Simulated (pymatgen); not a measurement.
# LiCo₂O₄ seen with X-rays and with neutrons

LiCo₂O₄ in the monoclinic space group P2/m, a = 4.820 Å, b = 2.843 Å, c = 9.840 Å and β = 99.6° (computed by DFT). Both patterns were computed from this one structure by kinematic theory, for Cu Kα₁ radiation (1.5406 Å) and neutrons of 1.622 Å (nuclear scattering alone). The axis d doesn’t depend on the wavelength, so lines of the same planes stand at the same place.

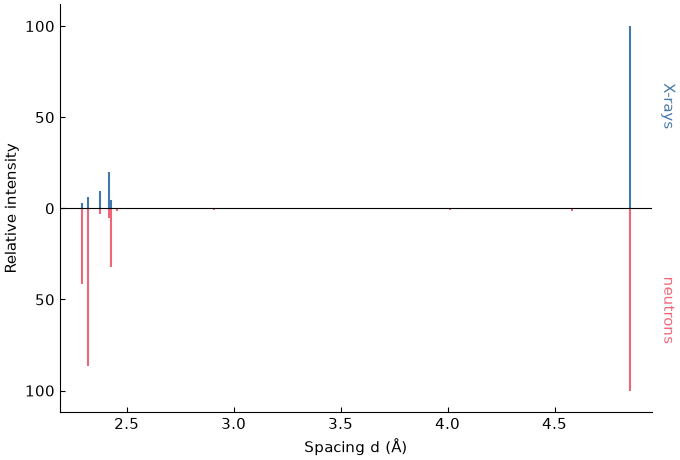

(002), at d = 4.851 Å, is the strongest line with both in the range shown. (111) goes from 6 % with X-rays to 87 % with neutrons. X-rays scatter from electrons, so Co with 27 of them outweighs Li with 3, and the atoms' scattering falls off towards small d. Neutrons scatter from nuclei, without such a fall-off, and with scattering lengths that have nothing to do with the number of electrons: 2.5 fm for Co, 5.8 fm for O and −1.9 fm for Li. The negative sign of Li means a phase opposite to that of the other nuclei. The X-ray pattern was computed with B factors of 0.6 to 1.2 Å², the neutron pattern with B factors of 1.4 to 1.9 Å². Both patterns are scaled to their strongest line in the range shown; lines under about 0.5 % are missing. The structure is taken as given: this run doesn't tell whether it is the form that the compound takes at room conditions.

Wall times of the underlying runs (pymatgen, LiCo2O4), all on 1 thread of Arm Neoverse V2, shared host:

| run | wall time |
| --- | --- |
| X-ray powder pattern | 1.3 s |
| neutron powder pattern | 1.3 s |
